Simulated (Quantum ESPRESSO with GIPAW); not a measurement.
# ¹⁹F powder pattern of KHF₂ at rest

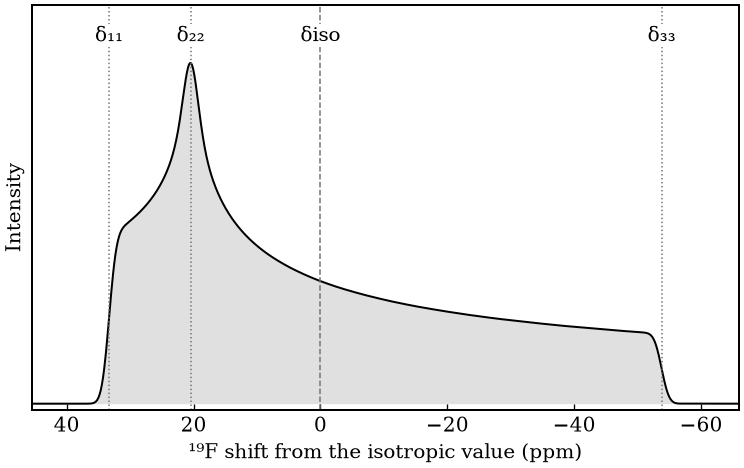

KHF₂ (space group I4/mcm, No. 140). GIPAW with PBEsol, as programmed for Quantum ESPRESSO, gave the shielding tensors, after the atoms had been relaxed in the given cell. The plot shows what the F site would give in a powder that doesn't spin, from the shielding tensor alone; couplings to other nuclei are left out, and 2.2 ppm of broadening is added. No reference line is used, so all values count from the isotropic shift.

Each F atom has one H and four K at 1.15 to 2.77 Å. The pattern begins at δ₁₁ = 33.3 ppm, peaks at δ₂₂ = 20.5 ppm and ends at δ₃₃ = −53.8 ppm: the shifts with the field along each of the tensor's own axes. The span is 87.1 ppm and the skew 0.70. Fast spinning at the magic angle would gather all this into one line at zero, the mean of the three. The most shielded direction (δ₃₃) points along the short bond to H.

Values given without a source come from calculations.

Wall times in the study that this comes from, which may hold more runs than are used here (PBEsol, KHF2, 8 atoms, k-mesh 4×4×4, cutoff 55 Ry), all on 4 MPI ranks of Arm Neoverse N1, shared host:

| program | run | wall time |
| --- | --- | --- |
| Quantum ESPRESSO | SCF | 37 s |
| Quantum ESPRESSO's gipaw.x | NMR shieldings | 4.1 min |

Each time is that of one step. Some steps read the files of earlier runs, which need not all be listed here.

[This study's Quantum ESPRESSO runs used a patched development version (8.0dev).]
